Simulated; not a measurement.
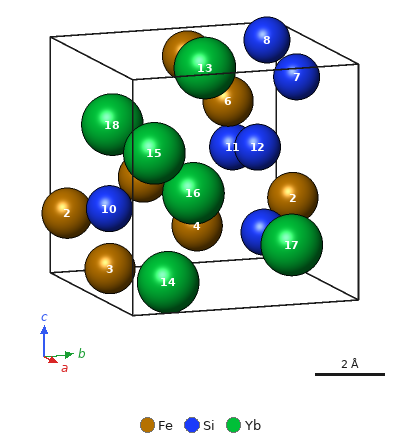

The input geometry (spheres-only view of the cell of the calculation, seen slightly off an axis; atoms are numbered from 1 in the order of the input). An atom can appear more than once, as a periodic image.

**Molecular dynamics, with input and output: YbFeSi (part 1 of 7)**

The run: molecular dynamics of YbFeSi (disordered cell, 18 atoms in the cell). Method and program: DFT PBE, scalar-relativistic, plane waves, PAW, no spin polarisation.

The structure derives from a Materials Project entry. It belongs to a series of runs on one base structure; here: melt, thermostat set to 2760 K. Figures and captions count atoms from 1; the log counts them from 0 in places.

**What the program printed**
```
Warning: md: disabling space-group detection — thermal motion breaks the input geometry's symmetry, so no spatial operation reduces the k-mesh or symmetrises the density; time reversal is kept, so that k and −k are solved as one point where they differ and the mesh holds both, and exact exchange and, on two spinor components, a DFT+U term hold to it where the run has them: on two components no moment then forms, and a state that bears one, which a typed moment (crystal.atoms[].spin; refused beside efield: under a hybrid functional) reaches, can lie lower, under hf by electronvolts; crystal.symmetry.detect: false (a key that needs symmetry detection or time reversal refuses this as the deck is read) with time_reversal: false beside it drops time reversal too
Warning: scf.convergence.dr2_threshold = 1e-6 eV is looser than this run's default, which is 1e-7 eV or tighter. The error in the forces grows as the threshold's square root, so leave the key out unless less accurate forces are enough
Warning: output.stress: scf.convergence.dr2_threshold = 1e-6 eV is looser than the 1.8e-9 eV advised for a printed stress (1e-10 eV for each atom of the cell: 18). What an SCF threshold leaves in a stress goes as its square root, and in the free energy as the threshold itself, and one threshold admits the most on a small cell: of the crystals measured, under no hybrid functional and no lock of the moments, on runs that ended without the residual-converged pass, on stresses that held no estimate of that error, the worst erred by over 100 MPa in a component at 1e-7 eV an atom and by under 5 at 1e-10. Set scf.convergence.dr2_threshold to 1.8e-9 eV or tighter. The threshold is an SCF's pass mark: one that does not reach it within its budget of iterations ends unconverged, or closes short of it on a stop that the run arms, and scf.convergence.dr2_threshold's page says what that costs each kind of run
Engine: dft, x86_64-unknown-linux-gnu
Pseudopotentials: kind: paw
Pseudopotential: Fe, paw, valence charge 16, recommended cutoff 420 eV (normal), Fe.paw
Pseudopotential: Si, paw, valence charge 4, recommended cutoff 420 eV (normal), Si.paw
Pseudopotential: Yb, paw, valence charge 24, recommended cutoff 420 eV (normal), Yb.paw
Functional definition: PBE
  parameter kappa = 0.804
  parameter beta = 0.06672455060314922
  exchange = pbe_x(kappa = kappa, mu = beta*pi^2/3)
  correlation = pbe_c(beta = beta)
Crystal: 18 atoms, lattice volume = 341.387 Å³
Basis set: ecut = 420 eV, 6667 PW (Γ), exchange–correlation on 96×96×96 points (8 copies of the dense FFT grid, shifted against one another)
Bands: 159, of which v1, the nominal top of the filled ones, is band 132 counted from 1 (131 counted from 0)
Symmetry: 1 space group operations
k-points: 1
Non-local potential: Fe, projectors of the file, l = 0: 3, l = 1: 2, l = 2: 3, l = 3: 1
Non-local potential: Si, projectors of the file, l = 0: 2, l = 1: 2, l = 2: 2
Non-local potential: Yb, projectors of the file, l = 0: 3, l = 1: 2, l = 2: 2, l = 3: 3
PAW form: soft (Blöchl's): semilocal exchange-correlation on the pseudo side does not see the compensation charge
PAW one-centre angular grid: Fe, 590 points (default); XC on 64 Gauss nodes
PAW one-centre angular grid: Si, 110 points (default); XC on 64 Gauss nodes
PAW one-centre angular grid: Yb, 590 points (default); XC on 64 Gauss nodes
Initial density: superposition of atomic densities (neutral atoms: chi_scale 0, normalization atom), corrected by the library's trained network
Initial wavefunctions: pseudopotential atomic-orbital guess
Functional: x = pbe(κ = 0.804, μ = 0.2195149727645171), c = pbe(β = 0.06672455060314922)
SCF iter   1: F=—  HF=-113467.533196 eV  |F-HF|=—  |Δ(HF+E_count)|=         —  Δρ=3.38e-2  dr2=3.90e0  ethr=1.77e-3  ⟨swp⟩=7.0  Hψ=705  notcnv=0  defer=1
preconditioner: auto → Resta (q_TF=auto, 2.614 Å⁻¹)  ε∞=15.6  [insulator: Δε(μ)=0.147 eV  Ē_g=7.521 eV  σ=0.100 eV  W_gap=0.70  n_scr=92 (ndim 8)  ℏωp=28.7 eV  f_vac=0.000  D(μ)=14.72/eV (n_scr^D=122)  ε∞_Penn≈15.6]
SCF iter   2: F=—  HF=-113467.267781 eV  |F-HF|=—  |Δ(HF+E_count)|=   2.65e-1  Δρ=1.08e-2  dr2=4.19e-1  ethr=1.48e-3  ⟨swp⟩=3.0  Hψ=192  notcnv=0  defer=8
preconditioner: auto → Kerker (q_TF=auto, 2.614 Å⁻¹)  [metal: Δε(μ)=0.093 eV  Ē_g=7.450 eV  σ=0.100 eV  W_gap=0.49  n_scr=92 (ndim 8)  ℏωp=28.7 eV  f_vac=0.000  D(μ)=26.75/eV (n_scr^D=304)]
SCF iter   3: F=—  HF=-113467.226588 eV  |F-HF|=—  |Δ(HF+E_count)|=   4.12e-2  Δρ=4.82e-3  dr2=9.46e-2  ethr=1.59e-4  ⟨swp⟩=3.0  Hψ=269  notcnv=0  defer=16
SCF iter   4: F=—  HF=-113467.219313 eV  |F-HF|=—  |Δ(HF+E_count)|=   7.28e-3  Δρ=2.77e-3  dr2=2.73e-2  ethr=3.58e-5  ⟨swp⟩=1.0  Hψ=142  notcnv=0  defer=16
SCF iter   5: F=—  HF=-113467.219134 eV  |F-HF|=—  |Δ(HF+E_count)|=   1.78e-4  Δρ=1.14e-3  dr2=4.04e-3  ethr=1.03e-5  ⟨swp⟩=3.0  Hψ=287  notcnv=0  defer=16
SCF iter   6: F=—  HF=-113467.218309 eV  |F-HF|=—  |Δ(HF+E_count)|=   8.25e-4  Δρ=4.91e-4  dr2=6.57e-4  ethr=1.53e-6  ⟨swp⟩=2.0  Hψ=270  notcnv=0  defer=16
SCF iter   7: F=—  HF=-113467.218264 eV  |F-HF|=—  |Δ(HF+E_count)|=   4.48e-5  Δρ=2.46e-4  dr2=2.61e-4  ethr=2.49e-7  ⟨swp⟩=2.0  Hψ=291  notcnv=0  defer=17
SCF iter   8: F=—  HF=-113467.218274 eV  |F-HF|=—  |Δ(HF+E_count)|=   9.82e-6  Δρ=2.06e-4  dr2=1.25e-4  ethr=9.88e-8  ⟨swp⟩=3.0  Hψ=273  notcnv=0  defer=17
SCF iter   9: F=—  HF=-113467.218256 eV  |F-HF|=—  |Δ(HF+E_count)|=   1.78e-5  Δρ=1.10e-4  dr2=4.18e-5  ethr=4.73e-8  ⟨swp⟩=3.0  Hψ=280  notcnv=0  defer=17
SCF iter  10: F=—  HF=-113467.218253 eV  |F-HF|=—  |Δ(HF+E_count)|=   2.81e-6  Δρ=2.97e-5  dr2=4.52e-6  ethr=1.58e-8  ⟨swp⟩=1.0  Hψ=142  notcnv=0  defer=17
SCF iter  11: F=—  HF=-113467.218255 eV  |F-HF|=—  |Δ(HF+E_count)|=   1.52e-6  Δρ=2.91e-5  dr2=2.57e-6  ethr=3.79e-10  ⟨swp⟩=13.0  Hψ=1034  notcnv=0
SCF iter  12: F=-113467.218254 eV  HF=-113467.218255 eV  |F-HF|=8.96e-7  |Δ(HF+E_count)|=   8.64e-8  Δρ=2.01e-5  dr2=8.71e-7  ethr=3.79e-10  ⟨swp⟩=4.0  Hψ=703  notcnv=0
SCF 1 converged in 12 iterations: F = -113467.218254 eV  dr2 = 8.71e-7
  greatest PAW one-centre occupation: 1.001 electrons in one spin orbital (limit 2), on the Fe atom at site 5 (counted from 0), in its partial waves of l = 1
md step     0: t =     0.00 fs  T =  2606.7 K  F+E_penalty+E_count = -113467.21825397 eV  E_kin = 6.064879 eV  P_inst = -0.3681 GPa  (12 SCF iters)
Initial density: handed on by an earlier stage of this run
Initial wavefunctions: those handed on with the density
iter 1 solved again at ethr=1.02e-4 eV; its pass at ethr=3.10e-3 eV (dr2=2.68e-1 eV) is discarded
SCF iter   1: F=—  HF=-113467.230043 eV  |F-HF|=—  |Δ(HF+E_count)|=         —  Δρ=8.51e-3  dr2=2.87e-1  ethr=1.02e-4  ⟨swp⟩=3.0  Hψ=883  notcnv=0
preconditioner: auto → Kerker (q_TF=auto, 2.614 Å⁻¹)  [metal: Δε(μ)=0.088 eV  Ē_g=7.442 eV  σ=0.100 eV  W_gap=0.46  n_scr=92 (ndim 8)  ℏωp=28.7 eV  f_vac=0.000  D(μ)=32.31/eV (n_scr^D=436)]
SCF iter   2: F=—  HF=-113467.215497 eV  |F-HF|=—  |Δ(HF+E_count)|=   1.45e-2  Δρ=3.90e-3  dr2=7.66e-2  ethr=1.02e-4  ⟨swp⟩=2.0  Hψ=161  notcnv=0
SCF iter   3: F=—  HF=-113467.210611 eV  |F-HF|=—  |Δ(HF+E_count)|=   4.89e-3  Δρ=1.60e-3  dr2=1.13e-2  ethr=2.90e-5  ⟨swp⟩=1.0  Hψ=159  notcnv=0
SCF iter   4: F=—  HF=-113467.209715 eV  |F-HF|=—  |Δ(HF+E_count)|=   8.95e-4  Δρ=5.83e-4  dr2=9.34e-4  ethr=4.29e-6  ⟨swp⟩=2.0  Hψ=183  notcnv=0
SCF iter   5: F=—  HF=-113467.209619 eV  |F-HF|=—  |Δ(HF+E_count)|=   9.59e-5  Δρ=2.51e-4  dr2=2.07e-4  ethr=3.54e-7  ⟨swp⟩=2.0  Hψ=266  notcnv=0
SCF iter   6: F=—  HF=-113467.209590 eV  |F-HF|=—  |Δ(HF+E_count)|=   2.90e-5  Δρ=1.09e-4  dr2=6.54e-5  ethr=7.84e-8  ⟨swp⟩=2.0  Hψ=184  notcnv=0
SCF iter   7: F=—  HF=-113467.209585 eV  |F-HF|=—  |Δ(HF+E_count)|=   5.52e-6  Δρ=6.73e-5  dr2=1.66e-5  ethr=2.48e-8  ⟨swp⟩=3.0  Hψ=285  notcnv=0
SCF iter   8: F=—  HF=-113467.209583 eV  |F-HF|=—  |Δ(HF+E_count)|=   1.70e-6  Δρ=2.32e-5  dr2=2.14e-6  ethr=6.29e-9  ⟨swp⟩=1.0  Hψ=159  notcnv=0
SCF iter   9: F=-113467.209582 eV  HF=-113467.209583 eV  |F-HF|=7.30e-7  |Δ(HF+E_count)|=   7.58e-8  Δρ=1.60e-5  dr2=7.78e-7  ethr=3.79e-10  ⟨swp⟩=8.0  Hψ=837  notcnv=0
SCF 2 converged in 9 iterations: F = -113467.209582 eV  dr2 = 7.78e-7
[... from here on the iterations of each SCF are left out, up to the last one ...]
md step     1: t =     3.00 fs  T =  2714.6 K  F+E_penalty+E_count = -113467.20958221 eV  E_kin = 6.315977 eV  P_inst = -0.1645 GPa  (9 SCF iters)
[... from here on the SCF iterations and repeated set-up lines of each step are left out, up to the last step ...]
SCF 3 converged in 10 iterations: F = -113467.105335 eV  dr2 = 2.61e-7
md step     2: t =     6.00 fs  T =  3443.7 K  F+E_penalty+E_count = -113467.10533544 eV  E_kin = 8.012369 eV  P_inst = 0.5210 GPa  (10 SCF iters)
SCF 4 converged in 10 iterations: F = -113466.867885 eV  dr2 = 3.80e-7
md step     3: t =     9.00 fs  T =  3963.9 K  F+E_penalty+E_count = -113466.86788540 eV  E_kin = 9.222824 eV  P_inst = 1.1241 GPa  (10 SCF iters)
SCF 5 converged in 9 iterations: F = -113466.511710 eV  dr2 = 7.40e-7
md step     4: t =    12.00 fs  T =  3748.7 K  F+E_penalty+E_count = -113466.51170959 eV  E_kin = 8.722099 eV  P_inst = 1.3155 GPa  (9 SCF iters)
SCF 6 converged in 8 iterations: F = -113466.034613 eV  dr2 = 3.96e-7
md step     5: t =    15.00 fs  T =  3668.9 K  F+E_penalty+E_count = -113466.03461350 eV  E_kin = 8.536264 eV  P_inst = 1.7915 GPa  (8 SCF iters)
SCF 7 converged in 8 iterations: F = -113465.535130 eV  dr2 = 3.32e-7
md step     6: t =    18.00 fs  T =  3161.1 K  F+E_penalty+E_count = -113465.53512966 eV  E_kin = 7.354889 eV  P_inst = 1.8922 GPa  (8 SCF iters)
SCF 8 converged in 8 iterations: F = -113465.144978 eV  dr2 = 2.94e-7
md step     7: t =    21.00 fs  T =  2460.2 K  F+E_penalty+E_count = -113465.14497789 eV  E_kin = 5.724100 eV  P_inst = 1.5450 GPa  (8 SCF iters)
SCF 9 converged in 7 iterations: F = -113464.867002 eV  dr2 = 9.41e-7
md step     8: t =    24.00 fs  T =  2211.6 K  F+E_penalty+E_count = -113464.86700175 eV  E_kin = 5.145690 eV  P_inst = 1.2839 GPa  (7 SCF iters)
SCF 10 converged in 8 iterations: F = -113464.668180 eV  dr2 = 4.98e-7
md step     9: t =    27.00 fs  T =  2128.9 K  F+E_penalty+E_count = -113464.66818045 eV  E_kin = 4.953363 eV  P_inst = 1.1714 GPa  (8 SCF iters)
SCF 11 converged in 10 iterations: F = -113464.450032 eV  dr2 = 1.45e-7
md step    10: t =    30.00 fs  T =  2384.9 K  F+E_penalty+E_count = -113464.45003167 eV  E_kin = 5.548914 eV  P_inst = 1.4694 GPa  (10 SCF iters)
SCF 12 converged in 8 iterations: F = -113464.189786 eV  dr2 = 3.48e-7
md step    11: t =    33.00 fs  T =  2383.9 K  F+E_penalty+E_count = -113464.18978627 eV  E_kin = 5.546464 eV  P_inst = 1.7164 GPa  (8 SCF iters)
SCF 13 converged in 8 iterations: F = -113463.968242 eV  dr2 = 8.40e-7
md step    12: t =    36.00 fs  T =  1811.6 K  F+E_penalty+E_count = -113463.96824188 eV  E_kin = 4.215079 eV  P_inst = 1.5879 GPa  (8 SCF iters)
SCF 14 converged in 8 iterations: F = -113463.750647 eV  dr2 = 4.34e-7
md step    13: t =    39.00 fs  T =  2025.1 K  F+E_penalty+E_count = -113463.75064724 eV  E_kin = 4.711801 eV  P_inst = 2.0787 GPa  (8 SCF iters)
SCF 15 converged in 8 iterations: F = -113463.521903 eV  dr2 = 3.59e-7
md step    14: t =    42.00 fs  T =  2484.0 K  F+E_penalty+E_count = -113463.52190304 eV  E_kin = 5.779558 eV  P_inst = 2.9400 GPa  (8 SCF iters)
SCF 16 converged in 7 iterations: F = -113463.343349 eV  dr2 = 7.55e-7
md step    15: t =    45.00 fs  T =  2929.8 K  F+E_penalty+E_count = -113463.34334869 eV  E_kin = 6.816629 eV  P_inst = 3.9497 GPa  (7 SCF iters)
SCF 17 converged in 8 iterations: F = -113463.127128 eV  dr2 = 2.72e-7
md step    16: t =    48.00 fs  T =  3055.8 K  F+E_penalty+E_count = -113463.12712779 eV  E_kin = 7.109782 eV  P_inst = 4.7938 GPa  (8 SCF iters)
SCF 18 converged in 7 iterations: F = -113462.871182 eV  dr2 = 7.42e-7
md step    17: t =    51.00 fs  T =  2830.0 K  F+E_penalty+E_count = -113462.87118185 eV  E_kin = 6.584389 eV  P_inst = 5.2572 GPa  (7 SCF iters)
SCF 19 converged in 8 iterations: F = -113462.800276 eV  dr2 = 2.08e-7
md step    18: t =    54.00 fs  T =  2841.3 K  F+E_penalty+E_count = -113462.80027600 eV  E_kin = 6.610777 eV  P_inst = 5.5119 GPa  (8 SCF iters)
SCF 20 converged in 8 iterations: F = -113462.823182 eV  dr2 = 3.36e-7
md step    19: t =    57.00 fs  T =  2822.4 K  F+E_penalty+E_count = -113462.82318225 eV  E_kin = 6.566881 eV  P_inst = 5.4700 GPa  (8 SCF iters)
SCF 21 converged in 10 iterations: F = -113462.689574 eV  dr2 = 1.63e-7
md step    20: t =    60.00 fs  T =  3014.1 K  F+E_penalty+E_count = -113462.68957378 eV  E_kin = 7.012907 eV  P_inst = 5.5811 GPa  (10 SCF iters)
SCF 22 converged in 7 iterations: F = -113462.369092 eV  dr2 = 9.91e-7
md step    21: t =    63.00 fs  T =  2929.5 K  F+E_penalty+E_count = -113462.36909212 eV  E_kin = 6.816042 eV  P_inst = 5.5370 GPa  (7 SCF iters)
SCF 23 converged in 8 iterations: F = -113462.001445 eV  dr2 = 2.69e-7
md step    22: t =    66.00 fs  T =  2179.0 K  F+E_penalty+E_count = -113462.00144476 eV  E_kin = 5.069802 eV  P_inst = 5.0444 GPa  (8 SCF iters)
SCF 24 converged in 8 iterations: F = -113461.849420 eV  dr2 = 5.32e-7
md step    23: t =    69.00 fs  T =  2308.4 K  F+E_penalty+E_count = -113461.84942015 eV  E_kin = 5.371024 eV  P_inst = 5.0882 GPa  (8 SCF iters)
SCF 25 converged in 9 iterations: F = -113462.022332 eV  dr2 = 2.98e-7
md step    24: t =    72.00 fs  T =  2158.6 K  F+E_penalty+E_count = -113462.02233226 eV  E_kin = 5.022300 eV  P_inst = 4.6430 GPa  (9 SCF iters)
SCF 26 converged in 8 iterations: F = -113462.258416 eV  dr2 = 5.36e-7
md step    25: t =    75.00 fs  T =  2513.9 K  F+E_penalty+E_count = -113462.25841611 eV  E_kin = 5.849053 eV  P_inst = 4.5871 GPa  (8 SCF iters)
SCF 27 converged in 8 iterations: F = -113462.400537 eV  dr2 = 4.41e-7
md step    26: t =    78.00 fs  T =  2790.9 K  F+E_penalty+E_count = -113462.40053682 eV  E_kin = 6.493455 eV  P_inst = 4.6394 GPa  (8 SCF iters)
SCF 28 converged in 9 iterations: F = -113462.522432 eV  dr2 = 2.94e-7
md step    27: t =    81.00 fs  T =  2680.7 K  F+E_penalty+E_count = -113462.52243174 eV  E_kin = 6.237212 eV  P_inst = 4.3922 GPa  (9 SCF iters)
SCF 29 converged in 8 iterations: F = -113462.576922 eV  dr2 = 5.95e-7
md step    28: t =    84.00 fs  T =  3067.1 K  F+E_penalty+E_count = -113462.57692160 eV  E_kin = 7.136056 eV  P_inst = 4.5369 GPa  (8 SCF iters)
SCF 30 converged in 8 iterations: F = -113462.585465 eV  dr2 = 7.29e-7
md step    29: t =    87.00 fs  T =  2870.7 K  F+E_penalty+E_count = -113462.58546484 eV  E_kin = 6.679155 eV  P_inst = 4.3801 GPa  (8 SCF iters)
SCF 31 converged in 10 iterations: F = -113462.600335 eV  dr2 = 3.69e-7
md step    30: t =    90.00 fs  T =  3222.8 K  F+E_penalty+E_count = -113462.60033487 eV  E_kin = 7.498451 eV  P_inst = 4.6040 GPa  (10 SCF iters)
SCF 32 converged in 8 iterations: F = -113462.607461 eV  dr2 = 6.79e-7
md step    31: t =    93.00 fs  T =  2575.7 K  F+E_penalty+E_count = -113462.60746135 eV  E_kin = 5.992881 eV  P_inst = 4.0453 GPa  (8 SCF iters)
SCF 33 converged in 8 iterations: F = -113462.689566 eV  dr2 = 7.85e-7
md step    32: t =    96.00 fs  T =  3060.4 K  F+E_penalty+E_count = -113462.68956573 eV  E_kin = 7.120605 eV  P_inst = 4.2877 GPa  (8 SCF iters)
SCF 34 converged in 8 iterations: F = -113462.806902 eV  dr2 = 2.94e-7
md step    33: t =    99.00 fs  T =  2937.2 K  F+E_penalty+E_count = -113462.80690179 eV  E_kin = 6.833909 eV  P_inst = 4.1264 GPa  (8 SCF iters)
SCF 35 converged in 8 iterations: F = -113462.837490 eV  dr2 = 5.50e-7
md step    34: t =   102.00 fs  T =  3475.2 K  F+E_penalty+E_count = -113462.83748984 eV  E_kin = 8.085671 eV  P_inst = 4.5868 GPa  (8 SCF iters)
SCF 36 converged in 8 iterations: F = -113462.706678 eV  dr2 = 4.62e-7
md step    35: t =   105.00 fs  T =  3313.6 K  F+E_penalty+E_count = -113462.70667821 eV  E_kin = 7.709618 eV  P_inst = 4.6873 GPa  (8 SCF iters)
SCF 37 converged in 7 iterations: F = -113462.550055 eV  dr2 = 5.63e-7
md step    36: t =   108.00 fs  T =  2536.3 K  F+E_penalty+E_count = -113462.55005475 eV  E_kin = 5.901207 eV  P_inst = 4.3658 GPa  (7 SCF iters)
SCF 38 converged in 8 iterations: F = -113462.629032 eV  dr2 = 4.54e-7
md step    37: t =   111.00 fs  T =  3014.5 K  F+E_penalty+E_count = -113462.62903248 eV  E_kin = 7.013713 eV  P_inst = 4.6049 GPa  (8 SCF iters)
SCF 39 converged in 8 iterations: F = -113462.918879 eV  dr2 = 6.56e-7
md step    38: t =   114.00 fs  T =  2358.5 K  F+E_penalty+E_count = -113462.91887902 eV  E_kin = 5.487424 eV  P_inst = 3.6313 GPa  (8 SCF iters)
SCF 40 converged in 8 iterations: F = -113463.226671 eV  dr2 = 2.54e-7
md step    39: t =   117.00 fs  T =  2581.1 K  F+E_penalty+E_count = -113463.22667136 eV  E_kin = 6.005484 eV  P_inst = 3.2768 GPa  (8 SCF iters)
SCF 41 converged in 9 iterations: F = -113463.356446 eV  dr2 = 4.47e-7
md step    40: t =   120.00 fs  T =  2457.0 K  F+E_penalty+E_count = -113463.35644593 eV  E_kin = 5.716754 eV  P_inst = 2.8257 GPa  (9 SCF iters)
SCF 42 converged in 8 iterations: F = -113463.308752 eV  dr2 = 3.34e-7
md step    41: t =   123.00 fs  T =  2448.8 K  F+E_penalty+E_count = -113463.30875215 eV  E_kin = 5.697490 eV  P_inst = 2.5557 GPa  (8 SCF iters)
SCF 43 converged in 7 iterations: F = -113463.228141 eV  dr2 = 9.87e-7
md step    42: t =   126.00 fs  T =  2435.1 K  F+E_penalty+E_count = -113463.22814113 eV  E_kin = 5.665708 eV  P_inst = 2.2685 GPa  (7 SCF iters)
SCF 44 converged in 8 iterations: F = -113463.160547 eV  dr2 = 5.28e-7
md step    43: t =   129.00 fs  T =  2163.2 K  F+E_penalty+E_count = -113463.16054719 eV  E_kin = 5.033022 eV  P_inst = 1.7786 GPa  (8 SCF iters)
SCF 45 converged in 7 iterations: F = -113463.117971 eV  dr2 = 6.62e-7
md step    44: t =   132.00 fs  T =  2552.2 K  F+E_penalty+E_count = -113463.11797131 eV  E_kin = 5.938055 eV  P_inst = 1.7267 GPa  (7 SCF iters)
SCF 46 converged in 7 iterations: F = -113463.084697 eV  dr2 = 9.11e-7
md step    45: t =   135.00 fs  T =  2271.6 K  F+E_penalty+E_count = -113463.08469738 eV  E_kin = 5.285337 eV  P_inst = 1.2334 GPa  (7 SCF iters)
SCF 47 converged in 8 iterations: F = -113463.083450 eV  dr2 = 8.54e-7
md step    46: t =   138.00 fs  T =  1986.0 K  F+E_penalty+E_count = -113463.08344973 eV  E_kin = 4.620753 eV  P_inst = 0.8551 GPa  (8 SCF iters)
SCF 48 converged in 8 iterations: F = -113463.090268 eV  dr2 = 4.28e-7
```

The PBE dynamics run behind this (18 atoms in its input) needed 3.6 min (wall time) on 8 threads of Intel Xeon Platinum 8488C (Sapphire Rapids), with a peak memory of 0.72 GiB. Launch command: `dft run input.yaml --threads 8 --pin off --max-ram 14336MiB --backend cpu --events-out ev --progress --plain --runs-dir out`. The host was shared with other jobs. The program was a development build.
